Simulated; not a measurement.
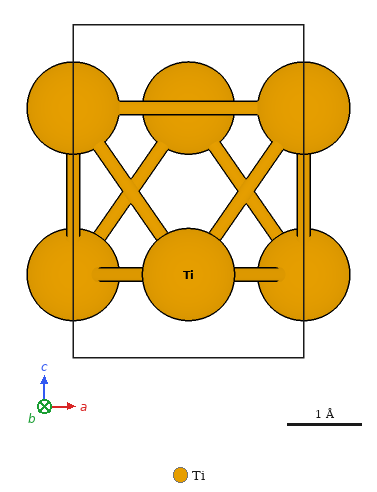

Figure 1. The structure (ball-and-stick view of the cell of the calculation, along the b axis). Near neighbours in the crystal (not all of them lie inside the picture): Ti has 12 Ti at 2.84 to 3.13 Å.

Ti: single-point calculation

- system: Ti (4 atoms in the cell)
- method: DFT PBE, scalar-relativistic, plane waves, PAW, no spin polarisation

The structure derives from an entry of the Crystallography Open Database. It belongs to a series of runs on one base structure; here: band edges of the strained film's bulk.

### Input
```yaml
crystal:
  lattice:
    - [3.1302395627, 0.0, 0.0]
    - [0.0, 5.0179796555, 0.0]
    - [0.0, 0.0, 4.520321951]
  atoms:
    - { symbol: Ti, position: [0.5, 0.180338441, 0.25] }
    - { symbol: Ti, position: [0.0, 0.680338441, 0.25] }
    - { symbol: Ti, position: [0.0, 0.319661559, 0.75] }
    - { symbol: Ti, position: [0.5, 0.819661559, 0.75] }
basis:
  ecutwfc: 420
kpoints:
  mp_grid: { grid: [11, 7, 8] }
hamiltonian:
  xc: pbe
scf:
  occupations: { method: gaussian, width: 0.1 }
output:
  forces: true
  stress: true
  eigenvalues: true
```

Machine: 4 threads of Intel Xeon @ 2.70GHz, 189 GiB of memory available, shared host.

Launched with:
```bash
dft run input.yaml --threads 4 --pin off --max-ram 10240MiB --backend cpu --events-out ev --progress --plain --runs-dir out
```

### What the program printed
```
Engine: dft, x86_64-unknown-linux-gnu
Pseudopotentials: kind: paw
Pseudopotential: Ti, paw, valence charge 12, recommended cutoff 420 eV (normal), Ti.paw
Functional definition: PBE
  parameter kappa = 0.804
  parameter beta = 0.06672455060314922
  exchange = pbe_x(kappa = kappa, mu = beta*pi^2/3)
  correlation = pbe_c(beta = beta)
Crystal: 4 atoms, lattice volume = 71.003 Å³
Basis set: ecut = 420 eV, 1397 PW (Γ), exchange–correlation on 48×72×64 points (8 copies of the dense FFT grid, shifted against one another)
Bands: 29, of which v1, the nominal top of the filled ones, is band 24 counted from 1 (23 counted from 0)
Symmetry: 16 space group operations
Space group: Cmcm (ITA 63), of the structure as read, at distance tolerance 4.1e-5 Å
k-points: 120 of 616
Non-local potential: Ti, projectors of the file, l = 0: 3, l = 1: 2, l = 2: 3, l = 3: 1
PAW form: soft (Blöchl's): semilocal exchange-correlation on the pseudo side does not see the compensation charge
PAW one-centre angular grid: Ti, 590 points (default); XC on 64 Gauss nodes
Initial density: superposition of atomic densities (neutral atoms: chi_scale 0, normalization atom), corrected by the library's trained network
Initial wavefunctions: pseudopotential atomic-orbital guess
Functional: x = pbe(κ = 0.804, μ = 0.2195149727645171), c = pbe(β = 0.06672455060314922)
SCF iter   1: F=—  HF=-9998.602111 eV  |F-HF|=—  |Δ(HF+E_count)|=         —  Δρ=5.16e-3  dr2=1.13e-2  ethr=1.77e-3  ⟨swp⟩=4.3  Hψ=13250  notcnv=0
preconditioner: auto → Kerker (q_TF=auto, 2.556 Å⁻¹)  [metal: Δε(μ)=0.007 eV  Ē_g=2.350 eV  σ=0.100 eV  W_gap=0.04  n_scr=20 (ndim 8)  ℏωp=17.6 eV  f_vac=0.000  D(μ)=5.21/eV (n_scr^D=54)]
SCF iter   2: F=—  HF=-9998.599393 eV  |F-HF|=—  |Δ(HF+E_count)|=   2.72e-3  Δρ=2.45e-3  dr2=2.92e-3  ethr=2.36e-5  ⟨swp⟩=1.6  Hψ=4750  notcnv=0
SCF iter   3: F=—  HF=-9998.599359 eV  |F-HF|=—  |Δ(HF+E_count)|=   3.46e-5  Δρ=5.16e-4  dr2=1.37e-4  ethr=6.08e-6  ⟨swp⟩=2.1  Hψ=4518  notcnv=0
SCF iter   4: F=—  HF=-9998.599379 eV  |F-HF|=—  |Δ(HF+E_count)|=   2.07e-5  Δρ=8.82e-5  dr2=4.95e-6  ethr=2.86e-7  ⟨swp⟩=2.7  Hψ=5526  notcnv=0
SCF iter   5: F=—  HF=-9998.599387 eV  |F-HF|=—  |Δ(HF+E_count)|=   7.79e-6  Δρ=2.70e-5  dr2=3.58e-7  ethr=1.03e-8  ⟨swp⟩=2.8  Hψ=6468  notcnv=0
SCF iter   6: F=-9998.599387 eV  HF=-9998.599387 eV  |F-HF|=6.55e-11  |Δ(HF+E_count)|=   3.14e-8  Δρ=6.22e-6  dr2=1.83e-8  ethr=2.08e-10  ⟨swp⟩=6.0  Hψ=13035  notcnv=0
SCF 1 converged in 6 iterations: F = -9998.599387 eV  dr2 = 1.83e-8
  greatest PAW one-centre occupation: 0.999 electrons in one spin orbital (limit 2), on the Ti atom at site 3 (counted from 0), in its partial waves of l = 0
```

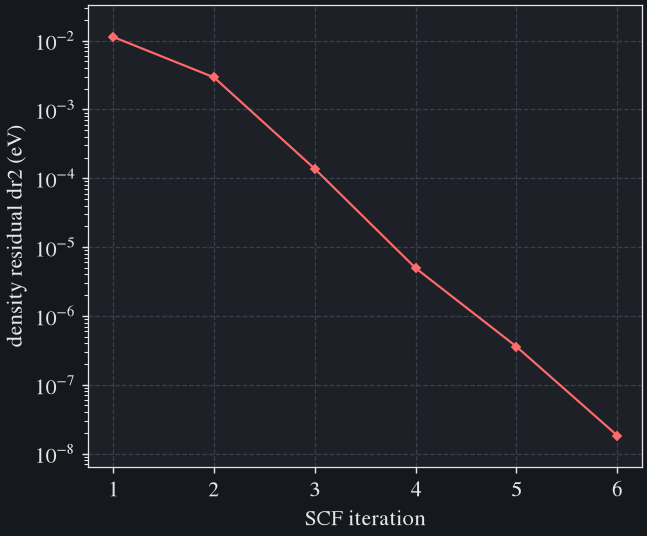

Figure 2. Convergence of the self-consistent field: density residual dr2 against the SCF iteration. The residual falls at every step.

```
SCF converged after 6 iterations
Free energy (F): -9998.599387 eV
Harris-Foulkes:  -9998.599387 eV  (|F-HF|=6.55e-11)
Internal energy: -9998.573750 eV  (E = F + TS)
E sigma→0 (E₀):  -9998.586568 eV
Entropy (-TS):   -0.025637 eV (-6.409 meV/atom)
Fermi energy:    12.972041 eV
--- Per-component energies (eV) ---
  E_band       = -647.477928
  E_kinetic    = 1087.432656
  E_local      = -3306.390245  (includes V_loc(G=0)·N_el)
  E_nonlocal   = 32.252207
  E_hartree    = 1354.545876
  E_xc         = -389.143883
  E_vxc        = -486.765389  (∫ρ·V_xc dr)
  E_paw        = -4190.069015  (= ΣΔE_a)
  E_vpaw       = -683.103067  (= ΣTr[D̂ρ^β])
  E_aug_tail   = 0.000477  (compensation charges beyond the density's cutoff)
  E_ewald      = -4587.201823
  E_smearing   = -0.025637  (= −TS)
  E_closure    = 0.000000  (closes the sum)
  Σ components = -9998.599387   (vs F -9998.599387, Δ=0.00e0)
--- Forces (eV/Å), atoms counted from 1 ---
  atom   1  Ti     0.00000000    -0.00020910    -0.00000000
  atom   2  Ti    -0.00000000    -0.00020910    -0.00000000
  atom   3  Ti     0.00000000     0.00020910    -0.00000000
  atom   4  Ti    -0.00000000     0.00020910    -0.00000000
  max |Σ_I F_I| component: 3.47e-18 eV/Å
--- Stress (GPa, compression-positive) ---
       -4.477549      -0.000000       0.000000
       -0.000000      -1.919100       0.000000
        0.000000       0.000000      -0.000480
  P = ⅓ Tr σ = -2.1324 GPa (-21.324 kbar)
--- Band table (eV; the first three rows and the last of 120) ---
  k-point 0: bands = ["-43.8194", "-43.7100", "-43.6684", "-43.6460", "-20.4264", "-20.2445", "-20.1544", "-20.0765", "-20.0311", "-19.8753", "-19.8512", "-19.7991", "-19.7933", "-19.7151", "-19.7047", "-19.7013", "6.9124", "10.4347", "10.6165", "10.8589", "11.1295", "12.6005", "12.8577", "13.2147", "14.0547", "14.0621", "14.1056", "14.2605", "14.2936"]
  k-point 1: bands = ["-43.8137", "-43.7076", "-43.6742", "-43.6484", "-20.3999", "-20.2765", "-20.1052", "-20.1043", "-20.0224", "-19.8693", "-19.8404", "-19.8081", "-19.7899", "-19.7302", "-19.7213", "-19.7081", "7.0519", "10.3870", "10.5176", "10.9103", "11.3794", "12.4184", "12.9544", "13.1570", "13.9656", "13.9718", "14.0457", "14.1558", "14.2300"]
  k-point 2: bands = ["-43.7975", "-43.7007", "-43.6907", "-43.6554", "-20.3242", "-20.3086", "-20.1682", "-20.0208", "-19.9977", "-19.8521", "-19.8336", "-19.8281", "-19.8118", "-19.7803", "-19.7388", "-19.7177", "7.4576", "10.1625", "10.4510", "10.9992", "11.8544", "12.1340", "13.0944", "13.2398", "13.4739", "13.7484", "13.8769", "13.9651", "14.3409"]
  k-point 119: bands = ["-43.6958", "-43.6958", "-43.6937", "-43.6937", "-20.3134", "-20.3134", "-20.3092", "-20.3092", "-19.8807", "-19.8807", "-19.8678", "-19.8678", "-19.7968", "-19.7968", "-19.7943", "-19.7943", "10.5058", "10.5058", "10.5657", "10.5657", "12.3905", "12.3905", "12.4137", "12.4137", "13.8791", "13.8791", "13.9858", "13.9858", "14.7870"]
```

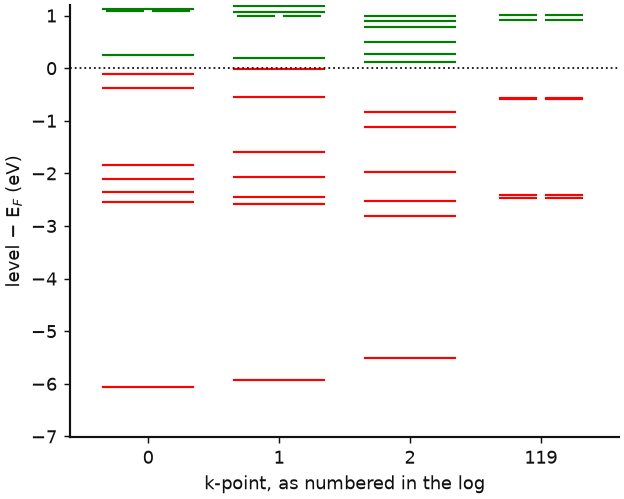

Figure 3. Kohn–Sham levels near the Fermi level (dotted) at the few k-points that the log prints; levels within 0.02 eV of each other stand side by side. The system is metallic on the full mesh.

### Key numbers

| quantity | value |
| --- | --- |
| outcome | converged |
| space group (tolerance 0.01 Å) | Cmcm (63) |
| electrons treated | 48 |
| free energy | −9998.5994 eV |
| Fermi energy | 12.972 eV |
| gap on the k-point mesh | none (metallic) |
| pressure | −2.13 GPa |
| largest force (length of the vector) | under 0.001 eV/Å |
| wall time | 3.7 s (CPU time 13 s) |
| peak memory | 0.52 GiB |
